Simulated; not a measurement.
Geometry relaxation, with input and output: Hf$_{8}$CuSi$_{7}$O$_{32}$ (charge −1) (part 1 of 4)

The run: geometry relaxation of Hf$_{8}$CuSi$_{7}$O$_{32}$ (defect cell, 48 atoms in the cell, total charge −1). Method and program: DFT PBE, scalar-relativistic, plane waves, PAW, spin-polarised.

The structure derives from an entry of the Crystallography Open Database. It belongs to a series of runs on one base structure; here: Cu on a Si site (b), charge -1, atoms relaxed at the host's cell.

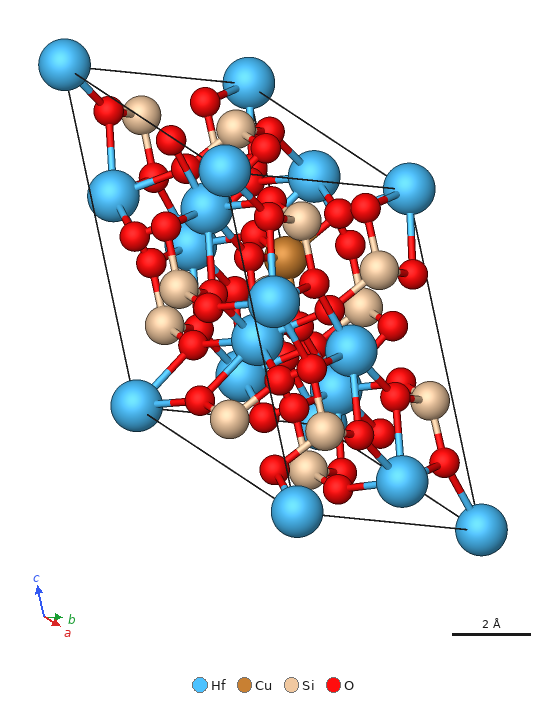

Fig. 1: The structure as given in the input (ball-and-stick view of the cell of the calculation, seen slightly off an axis). An atom can appear more than once, as a periodic image.

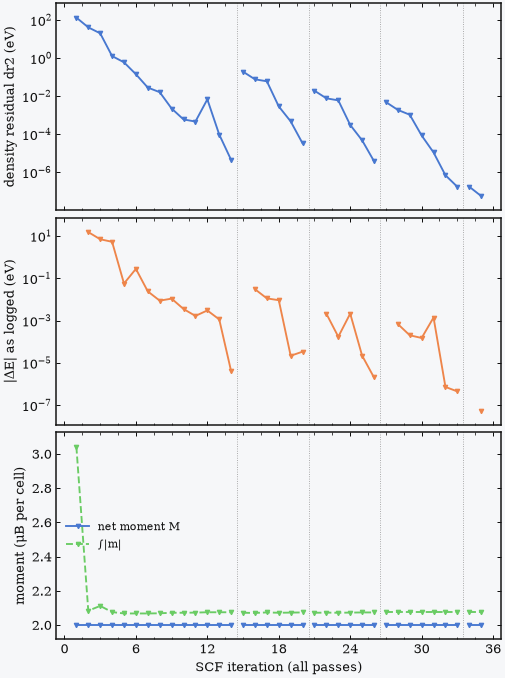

Fig. 2: Convergence of the self-consistent field: density residual dr2, size of the energy change and magnetic moment against the SCF iteration. The dotted lines part the SCF passes of the relaxation: geometry steps, rejected trials and re-solves on a re-selected basis. The 5 passes take 2 to 14 iterations each, 35 in all. The net moment stays at 2.0 μB per cell.

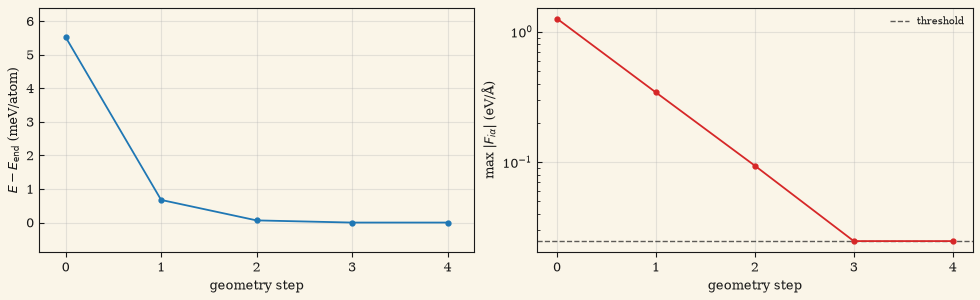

Fig. 3: Progress of the relaxation, step by step (the first geometry is step 0 here and step 1 in the log).

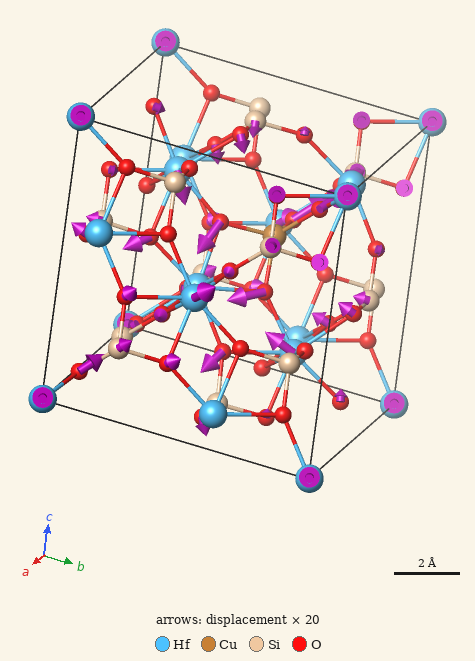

Fig. 4: The starting structure with the displacements as pink arrows, magnified 20 times (ball-and-stick view of the cell of the calculation, seen slightly off an axis). The largest moves, 0.065 Å, are those of O21, O29, O33 and O41. By element the largest moves are O 0.065 Å, Hf 0.056 Å, Si 0.027 Å. Cu stays in place. The lattice vectors keep their values. Distances before and after: Hf2–O33 2.196 → 2.141 Å, Hf5–O43 2.120 → 2.163 Å, Hf5–O33 2.087 → 2.052 Å, Cu9–O21 1.798 → 1.826 Å. Among the angles that change: O21–Cu9–O29 91.0° → 87.4°, Hf6–O29–Cu9 143.0° → 140.2°, Hf4–O48–Hf8 111.0° → 108.4°. Over 4 geometry steps the energy falls by 5.5 meV per atom. Largest force component: 1.3 eV/Å at the start, 0.025 eV/Å at the end. (Atoms are counted from 1 in the order of the input.)

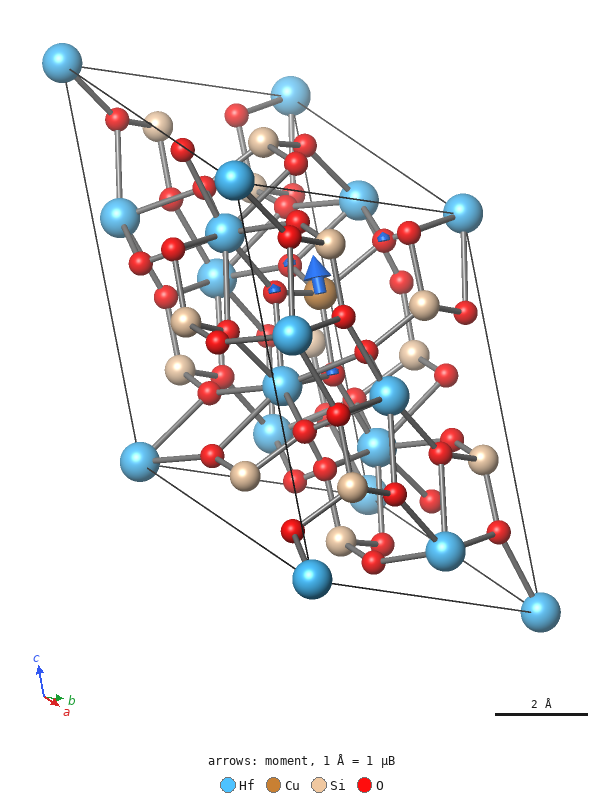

Fig. 5: Magnetic moments of the sites as blue arrows (ball-and-stick view of the cell of the calculation, seen slightly off an axis); small moments hardly show. The run is collinear, so the axis drawn is arbitrary. Site moments: Cu9 (0.87 μB); O21, O29, O33, O41 (0.20 μB). They are counted near the atoms and needn't add up to the moment of the cell. Atoms are counted from 1 in the order of the input.

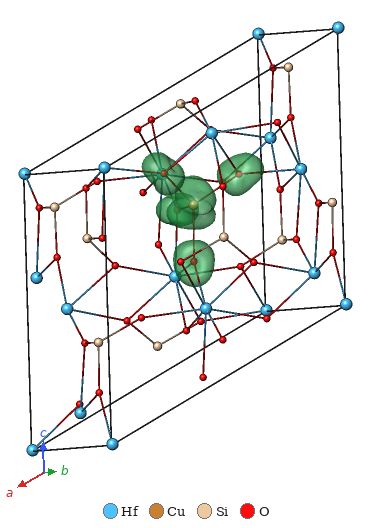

Fig. 6: Isosurface of the spin density at +0.05 e/Å³ (green), seen at an oblique angle. Sticks mark near contacts. The outline is the calculation cell. The spin density sits on Cu: +0.9 μB in one cell of 48 atoms. The cell of the calculation (48 atoms) carries 2.0 μB net. In a PAW calculation such maps are meaningful between the atoms, not at the nuclei.

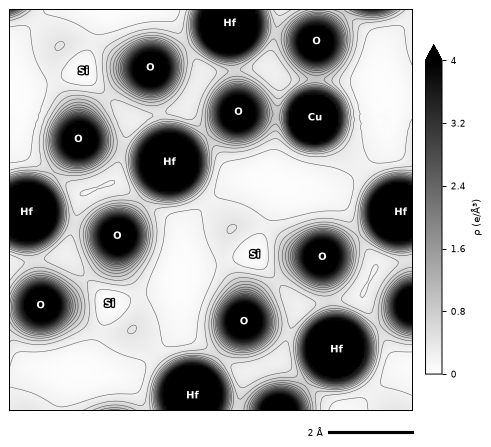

Fig. 7: Valence charge density (pseudo) on the (011̄) plane of the calculation cell. Atoms in the plane: Hf, Cu, Si and O. Si–O (1.62 Å): ρ at the midpoint is about 1.3 e/Å³. Cu–O (1.83 Å): ρ at the midpoint is about 0.92 e/Å³. Hf–O (2.05 Å): the density is about 0.83 e/Å³ at the midpoint. Hf–O (2.14 Å): the density is about 0.67 e/Å³ at the midpoint. Hf–O (2.23 Å): ρ at the midpoint is about 0.52 e/Å³. Away from the nuclei the density in this plane falls to 0.04 e/Å³ at its lowest.

The input that produced these results follows, with the program's output.

Input file
```yaml
crystal:
  lattice:
    - [0.0, -6.6454903868, -6.014447509]
    - [6.6454903868, 0.0, 6.014447509]
    - [-6.6454903868, 0.0, 6.014447509]
  atoms:
    - { symbol: Hf, position: [0.0, 0.125, 0.625] }
    - { symbol: Hf, position: [0.5, 0.8778795064, 0.8778795064] }
    - { symbol: Hf, position: [0.0, 0.625, 0.125] }
    - { symbol: Hf, position: [0.5, 0.3721204936, 0.3721204936] }
    - { symbol: Hf, position: [-0.0043988664, 0.5002462016, 0.5002462016] }
    - { symbol: Hf, position: [0.5, 0.245354932, 0.7497537984] }
    - { symbol: Hf, position: [0.0043988664, 0.004645068, 0.004645068] }
    - { symbol: Hf, position: [0.5, 0.7497537984, 0.245354932] }
    - { symbol: Cu, position: [0.5, 0.625, 0.625], spin: 2.0 }
    - { symbol: Si, position: [0.0, 0.375, 0.875] }
    - { symbol: Si, position: [0.5, 0.125, 0.125] }
    - { symbol: Si, position: [0.0, 0.875, 0.375] }
    - { symbol: Si, position: [0.0041446, 0.2539547306, 0.2539547306] }
    - { symbol: Si, position: [0.5, -0.0039547306, 0.5001898694] }
    - { symbol: Si, position: [-0.0041446, 0.7498101306, 0.7498101306] }
    - { symbol: Si, position: [0.5, 0.5001898694, -0.0039547306] }
    - { symbol: O, position: [0.185139483, 0.2519308842, 0.2519308842] }
    - { symbol: O, position: [0.6841705755, -0.0025631607, 0.5026170563] }
    - { symbol: O, position: [0.1830146742, 0.7554106442, 0.7554106442] }
    - { symbol: O, position: [0.6841705755, 0.5026170563, -0.0025631607] }
    - { symbol: O, position: [0.5, 0.6167767776, 0.4237397366] }
    - { symbol: O, position: [-0.0043146688, 0.3744660575, 0.6906094632] }
    - { symbol: O, position: [0.5, 0.1274012886, 0.9433896541] }
    - { symbol: O, position: [1.0043146688, 0.8787807263, 0.194924132] }
    - { symbol: O, position: [0.3158294245, 0.3184464808, 0.8132662638] }
    - { symbol: O, position: [0.8169853258, 0.07239597, 0.07239597] }
    - { symbol: O, position: [0.3158294245, 0.8132662638, 0.3184464808] }
    - { symbol: O, position: [0.814860517, 0.5667914011, 0.5667914011] }
    - { symbol: O, position: [0.5, 0.4237397366, 0.6167767776] }
    - { symbol: O, position: [0.0043146688, 0.194924132, 0.8787807263] }
    - { symbol: O, position: [0.5, 0.9433896541, 0.1274012886] }
    - { symbol: O, position: [-0.0043146688, 0.6906094632, 0.3744660575] }
    - { symbol: O, position: [0.3069629589, 0.6332232224, 0.6332232224] }
    - { symbol: O, position: [0.8161434057, 0.3712192737, 0.8755339425] }
    - { symbol: O, position: [0.3159883655, 0.1225987114, 0.1225987114] }
    - { symbol: O, position: [0.8161434057, 0.8755339425, 0.3712192737] }
    - { symbol: O, position: [0.5, 0.6832085989, 0.9980691158] }
    - { symbol: O, position: [0.005180217, 0.4367337362, 0.2525631607] }
    - { symbol: O, position: [0.5, 0.17760403, 0.4945893558] }
    - { symbol: O, position: [-0.005180217, 0.9315535192, 0.7473829437] }
    - { symbol: O, position: [0.6930370411, 0.8262602634, 0.8262602634] }
    - { symbol: O, position: [0.1838565943, 0.5593905368, 0.055075868] }
    - { symbol: O, position: [0.6840116345, 0.3066103459, 0.3066103459] }
    - { symbol: O, position: [0.1838565943, 0.055075868, 0.5593905368] }
    - { symbol: O, position: [0.005180217, 0.2525631607, 0.4367337362] }
    - { symbol: O, position: [0.5, 0.9980691158, 0.6832085989] }
    - { symbol: O, position: [-0.005180217, 0.7473829437, 0.9315535192] }
    - { symbol: O, position: [0.5, 0.4945893558, 0.17760403] }
  host:
    lattice:
      - [-3.3227451934, 3.3227451934, 3.0072237545]
      - [3.3227451934, -3.3227451934, 3.0072237545]
      - [3.3227451934, 3.3227451934, -3.0072237545]
    atoms:
      - { symbol: Hf, position: [0.75, 0.25, 0.5] }
      - { symbol: Hf, position: [0.0, 0.0, 0.0] }
      - { symbol: Si, position: [0.25, 0.75, 0.5] }
      - { symbol: Si, position: [0.5, 0.5, 0.0] }
      - { symbol: O, position: [0.1347369474, 0.3189317713, 0.8158051761] }
      - { symbol: O, position: [0.0689317713, 0.7531265952, 0.6841948239] }
      - { symbol: O, position: [0.5031265952, 0.3189317713, 0.1841948239] }
      - { symbol: O, position: [0.0689317713, 0.3847369474, 0.3158051761] }
      - { symbol: O, position: [0.6152630526, 0.9310682287, 0.6841948239] }
      - { symbol: O, position: [0.6810682287, 0.8652630526, 0.1841948239] }
      - { symbol: O, position: [0.2468734048, 0.9310682287, 0.3158051761] }
      - { symbol: O, position: [0.6810682287, 0.4968734048, 0.8158051761] }
total_charge: -1
basis:
  ecutwfc: 420
  xc_grid: 2
kpoints:
  mp_grid: { grid: [2, 2, 2], shift: [0.5, 0.5, 0.5] }
hamiltonian:
  xc: pbe
scf:
  occupations: { method: gaussian, width: 0.01 }
output:
  forces: true
  stress: false
  eigenvalues: true
  populations: true
  charged_corrections:
    defect_position: [0.5, 0.625, 0.625]
    epsilon: [[12.6905, 0.0, 0.0], [0.0, 12.6905, 0.0], [0.0, 0.0, 12.4803]]
  write_density: true
  write_potential: true
  elf: true
  volumetric_format: npy
magnetization:
  spin_polarized: true
relax:
  adjacent_minimum: "off"
  f_tol: 0.025
  max_steps: 45
```

Launched with:
```bash
dft run input.yaml --threads 4 --pin off --max-ram 10240MiB --backend cpu --events-out ev --progress --plain --runs-dir out
```

What the program printed
```
Engine: dft, x86_64-unknown-linux-gnu
Pseudopotentials: kind: paw
Pseudopotential: Hf, paw, valence charge 26, recommended cutoff 420 eV (normal), Hf.paw
Pseudopotential: Cu, paw, valence charge 19, recommended cutoff 420 eV (normal), Cu.paw
Pseudopotential: Si, paw, valence charge 4, recommended cutoff 420 eV (normal), Si.paw
Pseudopotential: O, paw, valence charge 6, recommended cutoff 420 eV (normal), O.paw
Functional definition: PBE
  parameter kappa = 0.804
  parameter beta = 0.06672455060314922
  exchange = pbe_x(kappa = kappa, mu = beta*pi^2/3)
  correlation = pbe_c(beta = beta)
Crystal: 48 atoms, lattice volume = 531.227 Å³
Basis set: ecut = 420 eV, 10349 PW (Γ), exchange–correlation on 120×120×120 points (8 copies of the dense FFT grid, shifted against one another)
Bands: 273, of which v1, the nominal top of the filled ones, is band 224 counted from 1 (223 counted from 0)
Symmetry: 8 space group operations
Space group: I-42m (ITA 121), of the structure as read, at distance tolerance 8.1e-5 Å
Magnetic group: BNS 121.327 (UNI 987), of the structure as read, at distance tolerance 8.1e-5 Å
k-points: 3 of 8 (time reversal used)
Non-local potential: Hf, projectors of the file, l = 0: 3, l = 1: 2, l = 2: 2, l = 3: 3
Non-local potential: Cu, projectors of the file, l = 0: 3, l = 1: 2, l = 2: 3, l = 3: 1
Non-local potential: Si, projectors of the file, l = 0: 2, l = 1: 2, l = 2: 2
Non-local potential: O, projectors of the file, l = 0: 2, l = 1: 2, l = 2: 1
PAW form: soft (Blöchl's): semilocal exchange-correlation on the pseudo side does not see the compensation charge
PAW one-centre angular grid: Hf, 590 points (default); XC on 64 Gauss nodes
PAW one-centre angular grid: Cu, 590 points (default); XC on 64 Gauss nodes
PAW one-centre angular grid: Si, 110 points (default); XC on 64 Gauss nodes
PAW one-centre angular grid: O, 110 points (default); XC on 64 Gauss nodes
Initial density: superposition of atomic densities (chi_scale 0.1, normalization cell, long waves kept (reshape's long-wave potential 0.10 eV rms))
Starting moments: Σ|m| = 2 μB on 1 of 48 sites
Initial wavefunctions: pseudopotential atomic-orbital guess
Functional: x = pbe(κ = 0.804, μ = 0.2195149727645171), c = pbe(β = 0.06672455060314922)
```

The PBE relaxation behind this (48 atoms in its input) needed 2.9 min on 4 threads of virtual AMD Turin (Zen 5), with a peak memory of 3.1 GiB. The machine was shared, and the program was a development build.
